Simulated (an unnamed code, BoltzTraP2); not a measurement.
# Carriers in KI

Wanted: the gap, valleys, effective masses and constant-relaxation-time transport of KI.

Calculated with the unnamed code; DFT LDA, scalar-relativistic, plane waves, PAW.

## (1) The structure

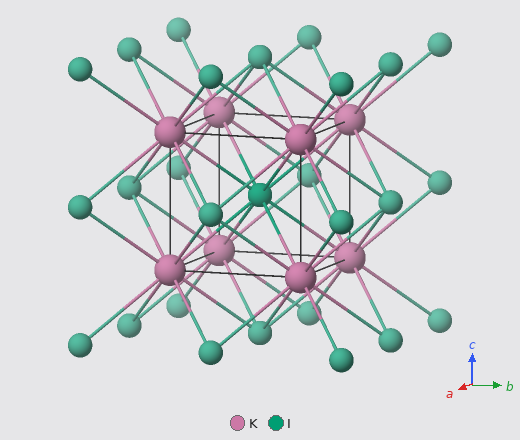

Start, viewed slightly off an axis; potassium pink, iodine teal. Some periodic images of atoms are drawn too.

## (2) A first look on a coarse mesh

A cheap first run: it tells metal from semiconductor and sets the mesh and the occupations of what follows.

input.yaml

```yaml
crystal:
  lattice:
    - [4.291197, 0.0, 0.0]
    - [0.0, 4.291197, 0.0]
    - [0.0, 0.0, 4.291197]
  atoms:
    - { symbol: K, position: [0.0, 0.0, 0.0] }
    - { symbol: I, position: [0.5, 0.5, 0.5] }
kpoints:
  mp_grid: { grid: [4, 4, 4] }
hamiltonian:
  xc: lda
scf:
  occupations: { method: gaussian, width: 0.1 }
output:
  forces: true
  stress: true
  eigenvalues: true
```

Command:

```console
> dft run input.yaml --threads 2 --pin off --max-ram 5120MiB --backend cpu --events-out ev --progress --plain --runs-dir out
```

Numbers of over 12 decimals in the logs are rounded to 6 here.

Log:

```text
Engine: dft, aarch64-unknown-linux-gnu
Pseudopotentials: kind: paw
Pseudopotential: K, paw, valence charge 9, recommended cutoff 420 eV (normal), K.paw
Pseudopotential: I, paw, valence charge 17, recommended cutoff 420 eV (normal), I.paw
Functional definition: SPW92
  exchange = slater_x
  correlation = pw_c
Crystal: 2 atoms, lattice volume = 79.020 Å³
Basis set: ecut = 420 eV, 1551 PW (Γ)
Bands: 17, of which v1, the nominal top of the filled ones, is band 13 counted from 1 (12 counted from 0)
Symmetry: 48 space group operations
Space group: Pm-3m (ITA 221), of the structure as read, at distance tolerance 4.3e-5 Å
k-points: 10 of 64
Non-local potential: K, projectors of the file, l = 0: 3, l = 1: 2, l = 2: 2
Non-local potential: I, projectors of the file, l = 0: 2, l = 1: 2, l = 2: 2, l = 3: 2
PAW form: soft (Blöchl's): semilocal exchange-correlation on the pseudo side does not see the compensation charge
PAW frozen core: K, regenerated for the run's functional, and the local potential with it (the file was generated under x = pbe(κ = 0.804, μ = 0.219515), c = pbe(β = 0.066725))
PAW frozen core: I, regenerated for the run's functional, and the local potential with it (the file was generated under x = pbe(κ = 0.804, μ = 0.219515), c = pbe(β = 0.066725))
PAW one-centre angular grid: K, 110 points (default); XC on 64 Gauss nodes
PAW one-centre angular grid: I, 590 points (default); XC on 64 Gauss nodes
Initial density: superposition of atomic densities (neutral atoms: chi_scale 0, normalization atom), corrected by the library's trained network
Initial wavefunctions: pseudopotential atomic-orbital guess
Functional: x = slater, c = lda
SCF iter   1: F=—  HF=-8854.969986 eV  |F-HF|=—  |Δ(HF+E_count)|=         —  Δρ=4.52e-3  dr2=7.70e-3  ethr=1.77e-3  ⟨swp⟩=7.3  Hψ=973  notcnv=0
preconditioner: auto → Resta (q_TF=auto, 2.267 Å⁻¹)  ε∞=2.4  [insulator: Δε(μ)=2.958 eV  Ē_g=13.447 eV  σ=0.100 eV  W_gap=1.00  n_scr=18 (ndim 8)  ℏωp=15.6 eV  f_vac=0.059  D(μ)=0.00/eV (n_scr^D=0)  ε∞_Penn≈2.4]
SCF iter   2: F=—  HF=-8854.967174 eV  |F-HF|=—  |Δ(HF+E_count)|=   2.81e-3  Δρ=2.48e-3  dr2=2.70e-3  ethr=2.96e-5  ⟨swp⟩=2.1  Hψ=308  notcnv=0
SCF iter   3: F=—  HF=-8854.966973 eV  |F-HF|=—  |Δ(HF+E_count)|=   2.01e-4  Δρ=5.44e-4  dr2=3.21e-4  ethr=1.04e-5  ⟨swp⟩=2.1  Hψ=300  notcnv=0
SCF iter   4: F=—  HF=-8854.966786 eV  |F-HF|=—  |Δ(HF+E_count)|=   1.87e-4  Δρ=2.04e-4  dr2=3.55e-5  ethr=1.23e-6  ⟨swp⟩=2.0  Hψ=300  notcnv=0
SCF iter   5: F=—  HF=-8854.966773 eV  |F-HF|=—  |Δ(HF+E_count)|=   1.27e-5  Δρ=6.23e-5  dr2=5.71e-6  ethr=1.37e-7  ⟨swp⟩=2.0  Hψ=300  notcnv=0
SCF iter   6: F=-8854.966770 eV  HF=-8854.966770 eV  |F-HF|=4.43e-9  |Δ(HF+E_count)|=   3.12e-6  Δρ=5.24e-6  dr2=2.94e-8  ethr=3.85e-10  ⟨swp⟩=5.6  Hψ=968  notcnv=0
SCF 1 converged in 6 iterations: F = -8854.966770 eV  dr2 = 2.94e-8
  greatest PAW one-centre occupation: 1.000 electrons in one spin orbital (limit 2), on the I atom at site 1 (counted from 0), in its partial waves of l = 2
SCF converged after 6 iterations
Free energy (F): -8854.966770 eV
Harris-Foulkes:  -8854.966770 eV  (|F-HF|=4.43e-9)
Internal energy: -8854.966770 eV  (E = F + TS)
E sigma→0 (E₀):  -8854.966770 eV
Fermi energy:    5.103065 eV
--- Per-component energies (eV) ---
  E_band       = -501.634722
  E_kinetic    = 443.081826
  E_local      = -2653.855099  (includes V_loc(G=0)·N_el)
  E_nonlocal   = -69.966851
  E_hartree    = 1261.221068
  E_xc         = -260.233853
  E_vxc        = -292.156987  (∫ρ·V_xc dr)
  E_paw        = -5403.162881  (= ΣΔE_a)
  E_vpaw       = -451.181583  (= ΣTr[D̂ρ^β])
  E_aug_tail   = 0.000057  (compensation charges beyond the density's cutoff)
  E_ewald      = -2173.089753
  E_core_change = 1.038715  (= ΣΔE_core)
  E_smearing   = -0.000000  (= −TS)
  E_closure    = -0.000000  (closes the sum)
  Σ components = -8854.966770   (vs F -8854.966770, Δ=0.00e0)
--- Forces (eV/Å), atoms counted from 1 ---
  atom   1  K      0.00000000     0.00000000     0.00000000
  atom   2  I      0.00000000     0.00000000     0.00000000
  max |Σ_I F_I| component: 8.55e-30 eV/Å
--- Stress (GPa, compression-positive) ---
       -1.642976       0.000000       0.000000
        0.000000      -1.642976       0.000000
        0.000000       0.000000      -1.642976
  P = ⅓ Tr σ = -1.6430 GPa (-16.430 kbar)
--- Band table (eV; the first three rows and the last of 10) ---
  k-point 0: bands = [... 9 lower, -7.6568, 3.2417, 3.2417, 3.2417, 6.5912, 8.1678, 8.1678, 11.8427]
  k-point 1: bands = [... 9 lower, -7.4952, 2.0556, 3.2777, 3.2777, 7.6740, 8.6071, 9.4963, 11.7084]
  k-point 2: bands = [... 9 lower, -7.3378, 1.2529, 3.3136, 3.3136, 8.8161, 9.5325, 10.3755, 10.5706]
  k-point 9: bands = [... 9 lower, -7.1411, 1.9179, 1.9179, 1.9179, 9.0250, 9.0250, 9.0250, 12.2415]
```

Wall time 0.63 s (2 threads of Arm Neoverse V2, shared host); peak memory 0.28 GiB; 1.1 s of CPU time.

A gap read on the k-mesh alone can miss the band edges.

This step gave:

| Property | Result |
| --- | --- |
| free energy | -8854.9668 eV |
| pressure | -1.643 GPa |
| energy per atom | -4427.4834 eV |
| volume per atom | 39.51 Å³ |
| VBM k | 0, -0.5, -0.5 |
| CBM k | 0, 0, 0 |
| gap on the ground-state mesh | 2.980 eV |
| direct gap on the ground-state mesh | 3.349 eV |

The cell starts stretched (-1.6 GPa), and the mesh shows a gap of 2.98 eV.

## (3) Relaxation

Gaps and masses hang on the geometry, which is therefore relaxed at this level first.

input.yaml, the sections that differ from step 2:

```yaml
kpoints:
  mp_grid: { grid: [6, 6, 6] }
scf:
  occupations: { method: gaussian, width: 0.02 }
relax:
  adjacent_minimum: "off"
  f_tol: 0.005
  max_steps: 80
  cell: { stress_tol: 0.05 }
# crystal, hamiltonian, output: as in step 2
```

Log:

```text
[...]
Crystal: 2 atoms, lattice volume = 79.020 Å³
Basis set: ecut = 420 eV, 1551 PW (Γ)
Bands: 17, of which v1, the nominal top of the filled ones, is band 13 counted from 1 (12 counted from 0)
Symmetry: 48 space group operations
[...]
k-points: 20 of 216
[...]
SCF iter   1: F=—  HF=-8854.979643 eV  |F-HF|=—  |Δ(HF+E_count)|=         —  Δρ=4.60e-3  dr2=8.86e-3  ethr=1.77e-3  ⟨swp⟩=7.9  Hψ=2044  notcnv=0
[...]
SCF iter   6: F=-8854.976651 eV  HF=-8854.976651 eV  |F-HF|=9.81e-9  |Δ(HF+E_count)|=   9.41e-8  Δρ=3.33e-6  dr2=1.57e-8  ethr=3.85e-10  ⟨swp⟩=6.8  Hψ=1627  notcnv=0
SCF 1 converged in 6 iterations: F = -8854.976651 eV  dr2 = 1.57e-8
[...]
relax step   1: F+E_penalty+E_count = -8854.97665149 eV  Δ(F+E_penalty+E_count) = +0.000e0 eV  max|allowed force component| = 2.597e-29 eV/Å  Δτ_max = 0.0000 Å  P = -1.711 GPa  Ω = 79.020 Å³  (6 SCF iters, dr2 threshold 1.00e-7 eV, accepted)
Crystal: 2 atoms, lattice volume = 75.484 Å³
Basis set: ecut = 420 eV, 1419 PW (Γ)
[...]
iter 1 solved again at ethr=1.33e-5 eV; its pass at ethr=3.10e-3 eV (dr2=3.47e-3 eV) is discarded
[...]
SCF iter   5: F=-8855.009402 eV  HF=-8855.009402 eV  |F-HF|=1.89e-8  |Δ(HF+E_count)|=   1.07e-6  Δρ=1.26e-5  dr2=1.00e-7  ethr=7.69e-10  ⟨swp⟩=5.2  Hψ=1812  notcnv=0
SCF 2 converged in 5 iterations: F = -8855.009402 eV  dr2 = 1.00e-7
relax step   2: F+E_penalty+E_count = -8855.00940203 eV  Δ(F+E_penalty+E_count) = -3.275e-2 eV  max|allowed force component| = 2.580e-30 eV/Å  Δτ_max = 0.0000 Å  P = -1.195 GPa  Ω = 75.484 Å³  energy of the carried Pulay correction = +3.894e-4 eV  (5 SCF iters, dr2 threshold 2.00e-7 eV, accepted)
Crystal: 2 atoms, lattice volume = 68.412 Å³
Basis set: ecut = 420 eV, 1357 PW (Γ)
[...]
SCF iter   5: F=-8855.030070 eV  HF=-8855.030070 eV  |F-HF|=5.69e-8  |Δ(HF+E_count)|=   1.38e-6  Δρ=1.46e-5  dr2=1.20e-7  ethr=7.69e-10  ⟨swp⟩=5.6  Hψ=1865  notcnv=0
SCF 3 converged in 5 iterations: F = -8855.030070 eV  dr2 = 1.20e-7
relax step   3: F+E_penalty+E_count = -8855.03006957 eV  Δ(F+E_penalty+E_count) = -2.067e-2 eV  max|allowed force component| = 1.203e-29 eV/Å  Δτ_max = 0.0000 Å  P = +0.463 GPa  Ω = 68.412 Å³  energy of the carried Pulay correction = +1.224e-3 eV  (5 SCF iters, dr2 threshold 2.00e-7 eV, accepted)
[...]
relax step   4: F+E_penalty+E_count = -8855.03211155 eV  Δ(F+E_penalty+E_count) = -2.042e-3 eV  max|allowed force component| = 3.221e-30 eV/Å  Δτ_max = 0.0000 Å  P = -0.000 GPa  Ω = 69.996 Å³  energy of the carried Pulay correction = +1.031e-3 eV  (5 SCF iters, dr2 threshold 2.00e-7 eV, accepted)
[...]
SCF iter   6: F=-8855.031146 eV  HF=-8855.031146 eV  |F-HF|=3.64e-12  |Δ(HF+E_count)|=  1.27e-11  Δρ=3.95e-8  dr2=1.30e-12  ethr=1.00e-12  ⟨swp⟩=6.6  Hψ=1515  notcnv=0
SCF 5 converged in 6 iterations: F = -8855.031146 eV  dr2 = 1.30e-12
relax step   5: F+E_penalty+E_count = -8855.03114584 eV  Δ(F+E_penalty+E_count) = +9.657e-4 eV  max|allowed force component| = 2.580e-30 eV/Å  Δτ_max = 0.0000 Å  P = -0.005 GPa  Ω = 69.996 Å³  stress off target by 4.57e-3 GPa  SCF on the basis re-selected at this cell (its energy is not comparable with the rows above)  (6 SCF iters)
basis re-selected at this cell: Δ(F+E_penalty+E_count) = +9.657e-4 eV, ΔP = -0.005 GPa vs the last step (what re-selecting the basis moved, of the pressure what is left beyond the Pulay correction that the steps carried, after the strain that the cell walked since its last selection, with what the two solves' SCF thresholds leave and, on support functions, any second-order correction that the steps lacked; it is no m [...]
SCF converged after 6 iterations
Free energy (F): -8855.031146 eV
[...]
Internal energy: -8855.031146 eV  (E = F + TS)
E sigma→0 (E₀):  -8855.031146 eV
Fermi energy:    6.508532 eV
[...]
--- Stress (GPa, compression-positive) ---
       -0.004569      -0.000000       0.000000
       -0.000000      -0.004569      -0.000000
        0.000000      -0.000000      -0.004569
  P = ⅓ Tr σ = -0.0046 GPa (-0.046 kbar)
--- Band table (eV; the first three rows and the last of 20) ---
  k-point 0: bands = [... 9 lower, -6.7736, 4.4074, 4.4074, 4.4074, 8.1693, 9.1294, 9.1294, 13.2060]
  k-point 1: bands = [... 9 lower, -6.6263, 3.5872, 4.4208, 4.4208, 8.7791, 9.3440, 10.0038, 13.1128]
  k-point 2: bands = [... 9 lower, -6.3663, 2.4659, 4.4467, 4.4467, 9.7451, 9.9640, 11.6615, 12.7590]
  k-point 19: bands = [... 9 lower, -6.0543, 2.7567, 2.7567, 2.7567, 10.3393, 10.3393, 10.3393, 13.9298]
--- Relaxed structure (4 steps of the walk, 4 accepted, 1 SCFs on fresh bases) ---
  F+E_penalty+E_count = -8855.03114584 eV   max|allowed force component| = 2.580e-30 eV/Å   (the final SCF, on the basis selected at the relaxed cell)
  cell:  # Å, volume = 69.9963 Å³
    - [4.121213, 0, 0]
    - [0, 4.121213, 0]
    - [0, 0, 4.121213]
  atoms:
    - { symbol: K, position: [0, 0, 0] }
    - { symbol: I, position: [0.5, 0.5, 0.5] }
```

The job ended after 4.9 s (2 threads; peak memory 0.32 GiB).

The steps of the relaxation:

| step | energy less that of the first step (eV) | largest force component (eV/Å) | pressure (GPa) | volume (Å³) |
| --- | --- | --- | --- | --- |
| 1 | 0.0000 | 0.0000 | -1.71 | 79.02 |
| 2 | -0.0328 | 0.0000 | -1.19 | 75.48 |
| 3 | -0.0534 | 0.0000 | 0.46 | 68.41 |
| 4 | -0.0555 | 0.0000 | 0.00 | 70.00 |
| 5* | -0.0545 | 0.0000 | 0.00 | 70.00 |

Relaxation steps marked * repeat the geometry before them on a plane-wave basis chosen anew for their cell, so energy and pressure can jump there.

Forces are held to the 48 operations that the run works with; a distortion that breaks them can't arise in this run.

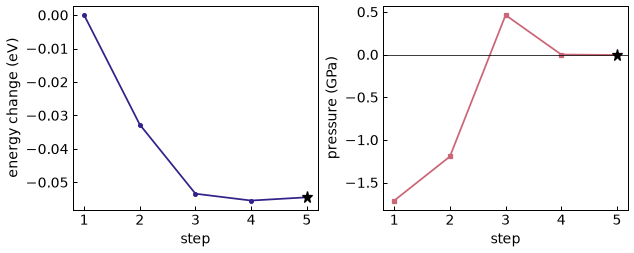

Energy and pressure along the relaxation. Stars mark steps on a basis chosen anew.

| conventional cell, symmetrised | before | after | change |
| --- | --- | --- | --- |
| a (Å) | 4.291 | 4.121 | -4.0 % |
| b (Å) | 4.291 | 4.121 | -4.0 % |
| c (Å) | 4.291 | 4.121 | -4.0 % |
| volume (Å³/atom) | 39.51 | 35.00 | -11.4 % |

Final coordinates:

```xyz
2
Lattice="4.1212 0.0000 0.0000 0.0000 4.1212 0.0000 0.0000 0.0000 4.1212" Properties=species:S:1:pos:R:3 pbc="T T T"
K     0.0000    0.0000    0.0000
I     2.0606    2.0606    2.0606
```

Numbers from this step:

```yaml
free_energy: -8855.0311 eV
pressure: -0.004569 GPa
energy_per_atom: -4427.5156 eV
volume_per_atom: 35.00 Å³
gap_on_the_ground_state_mesh: 3.322 eV
direct_gap_on_the_ground_state_mesh: 3.530 eV
```

The relaxation ends with a pressure of 0.00 GPa.

## (4) Relaxation

This relaxation starts from the cell in which the run before ended, with a plane-wave basis chosen for that cell.

input.yaml: that of step 3 with these lines changed.

```diff
@@ -2,5 +2,5 @@
   lattice:
-    - [4.291197, 0.0, 0.0]
-    - [0.0, 4.291197, 0.0]
-    - [0.0, 0.0, 4.291197]
+    - [4.1212133185, 0.0, 0.0]
+    - [0.0, 4.1212133185, 0.0]
+    - [0.0, 0.0, 4.1212133185]
   atoms:
```

Log:

```text
[...]
Crystal: 2 atoms, lattice volume = 69.996 Å³
Basis set: ecut = 420 eV, 1357 PW (Γ)
Bands: 17, of which v1, the nominal top of the filled ones, is band 13 counted from 1 (12 counted from 0)
Symmetry: 48 space group operations
[...]
k-points: 20 of 216
[...]
k-point 19: bands = [... 9 lower, -6.0543, 2.7567, 2.7567, 2.7567, 10.3393, 10.3393, 10.3393, 13.9298]
--- Relaxed structure (1 steps of the walk, 1 accepted, 1 SCFs on fresh bases) ---
[...]
cell:  # Å, volume = 69.9963 Å³
    - [4.1212133185, 0.0, 0.0]
    - [0.0, 4.1212133185, 0.0]
    - [0.0, 0.0, 4.1212133185]
  atoms:
    - { symbol: K, position: [0.0, 0.0, 0.0] }
    - { symbol: I, position: [0.5, 0.5, 0.5] }
[key lines of the parts left out:]
SCF converged after 4 iterations
Free energy (F): -8855.031146 eV
Fermi energy:    6.508532 eV
P = ⅓ Tr σ = -0.0046 GPa (-0.046 kbar)
```

It took 2 s on 2 threads; peak memory 0.31 GiB; 3.6 s of CPU time.

Little changed from the start: no atom moved by 0.005 Å and no cell edge by 0.1 %.

Numbers from this step:

```yaml
pressure: -0.004567 GPa
```

## (5) Tight relaxation

The runs that follow take small differences, which need a base closer to rest than an ordinary relaxation gives.

input.yaml, the sections that differ from step 4:

```yaml
scf:
  occupations: { method: fixed }
relax:
  adjacent_minimum: "off"
  f_tol: 0.001
  max_steps: 60
  cell: { stress_tol: 0.01 }
# crystal, kpoints, hamiltonian, output: as in step 4
```

Log:

```text
[...]
Crystal: 2 atoms, lattice volume = 69.996 Å³
Basis set: ecut = 420 eV, 1357 PW (Γ)
Bands: 17, of which v1, the nominal top of the filled ones, is band 13 counted from 1 (12 counted from 0)
Symmetry: 48 space group operations
[...]
k-points: 20 of 216
[...]
k-point 19: bands = [... 9 lower, -6.0543, 2.7567, 2.7567, 2.7567, 10.3393, 10.3393, 10.3393, 13.9298]
--- Relaxed structure (1 steps of the walk, 1 accepted, 1 SCFs on fresh bases) ---
[...]
cell:  # Å, volume = 69.9963 Å³
    - [4.1212133185, 0.0, 0.0]
    - [0.0, 4.1212133185, 0.0]
    - [0.0, 0.0, 4.1212133185]
  atoms:
    - { symbol: K, position: [0.0, 0.0, 0.0] }
    - { symbol: I, position: [0.5, 0.5, 0.5] }
[key lines of the parts left out:]
SCF converged after 5 iterations
Free energy (F): -8855.031146 eV
Fermi energy:    4.847615 eV
P = ⅓ Tr σ = -0.0046 GPa (-0.046 kbar)
```

It took 2 s on 2 threads; peak memory 0.31 GiB; 3.7 s of CPU time.

Little changed from the start: no atom moved by 0.005 Å and no cell edge by 0.1 %.

This step gave:

| Item | Value |
| --- | --- |
| pressure | -0.004570 GPa |

## (6) Band mesh and path

Transport needs the bands over the whole zone. They are solved at fixed density on 16×16×16 points, with empty bands.

input.yaml, the sections that differ from step 5:

```yaml
kpoints:
  mp_grid: { grid: [6, 6, 6] }
  band_path:
    path:
      - [[0.0, 0.0, 0.0], [0.0, 0.5, 0.0], [0.5, 0.5, 0.0], [0.0, 0.0, 0.0], [0.5, 0.5, 0.5], [0.0, 0.5, 0.0]]
      - [[0.5, 0.5, 0.5], [0.5, 0.5, 0.0]]
    npoints: 8
scf:
  occupations: { method: gaussian, width: 0.01 }
  n_extra_bands: 8
output:
  eigenvalues: true
  boltztrap: { nscf_kmesh: [16, 16, 16] }
checkpoint:
  read: start.run
  write: ck
  compress: false
  write_wavefunctions: false
  write_every: 100000
# crystal, hamiltonian: as in step 5
# relax: removed
```

Log:

```text
[...]
Crystal: 2 atoms, lattice volume = 69.996 Å³
Basis set: ecut = 420 eV, 1357 PW (Γ)
Bands: 21, of which v1, the nominal top of the filled ones, is band 13 counted from 1 (12 counted from 0)
Symmetry: 48 space group operations
[...]
k-points: 20 of 216
[...]
SCF iter   3: F=-8855.031146 eV  HF=-8855.031146 eV  |F-HF|=3.64e-12  |Δ(HF+E_count)|=  1.82e-12  Δρ=1.09e-7  dr2=3.07e-12  ethr=1.00e-12  ⟨swp⟩=1.0  Hψ=920  notcnv=0
SCF 1 converged in 3 iterations: F = -8855.031146 eV  dr2 = 3.07e-12
[...]
NSCF: frozen V_eff on 50 k-points
[...]
SCF converged after 3 iterations
Free energy (F): -8855.031146 eV
[...]
Internal energy: -8855.031146 eV  (E = F + TS)
E sigma→0 (E₀):  -8855.031146 eV
Fermi energy:    6.508482 eV
[...]
--- Band table (eV; the first three rows and the last of 20) ---
  k-point 0: bands = [... 9 lower, -6.7736, 4.4074, 4.4074, 4.4074, 8.1693, 9.1294, 9.1294, 13.2060, ... 4 higher]
  k-point 1: bands = [... 9 lower, -6.6263, 3.5872, 4.4208, 4.4208, 8.7791, 9.3440, 10.0038, 13.1128, ... 4 higher]
  k-point 2: bands = [... 9 lower, -6.3663, 2.4659, 4.4467, 4.4467, 9.7451, 9.9640, 11.6615, 12.7590, ... 4 higher]
  k-point 19: bands = [... 9 lower, -6.0543, 2.7567, 2.7567, 2.7567, 10.3393, 10.3393, 10.3393, 13.9298, ... 4 higher]
```

Run time: 5.5 s. Hardware: 2 threads; peak memory 0.35 GiB.

Electronic bands along the path, in eV, zero at the Fermi level of the run; v1 is the highest filled band, c1 the lowest empty one:

| point | v3 | v2 | v1 | c1 | c2 | c3 | c4 |
| --- | --- | --- | --- | --- | --- | --- | --- |
| Γ | -2.10 | -2.10 | -2.10 | 1.66 | 2.62 | 2.62 | 6.70 |
| X | -4.49 | -2.05 | -2.05 | 3.90 | 4.12 | 5.20 | 5.72 |
| M | -3.73 | -3.73 | -1.66 | 1.87 | 3.86 | 4.92 | 4.92 |
| Γ | -2.10 | -2.10 | -2.10 | 1.66 | 2.62 | 2.62 | 6.70 |
| R | -3.75 | -3.75 | -3.75 | 3.83 | 3.83 | 3.83 | 7.42 |
| X | -4.49 | -2.05 | -2.05 | 3.90 | 4.12 | 5.20 | 5.72 |
| jump to R | -3.75 | -3.75 | -3.75 | 3.83 | 3.83 | 3.83 | 7.42 |
| M | -3.73 | -3.73 | -1.66 | 1.87 | 3.86 | 4.92 | 4.92 |

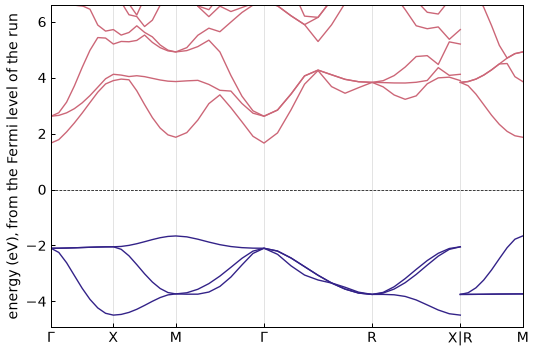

Electronic bands along the path; lines of filled and empty bands in two colours.

On this path the gap is indirect, 3.32 eV, with the valence top at M and the conduction bottom at Γ. The least direct gap is 3.53 eV.

[end of part 1 of 2]

[Launcher and loader lines and one remark on files are left out of these logs.]

[Logs are printed without paths, hosts, clocks, repeated set-up lines and the standing remarks that a program may print on its own settings, such as how far it seeks lower states.]

[Hosts, paths, dates, database ids (printed as entryN), source tags and the programs' standing remarks are cut or masked in the printed files.]
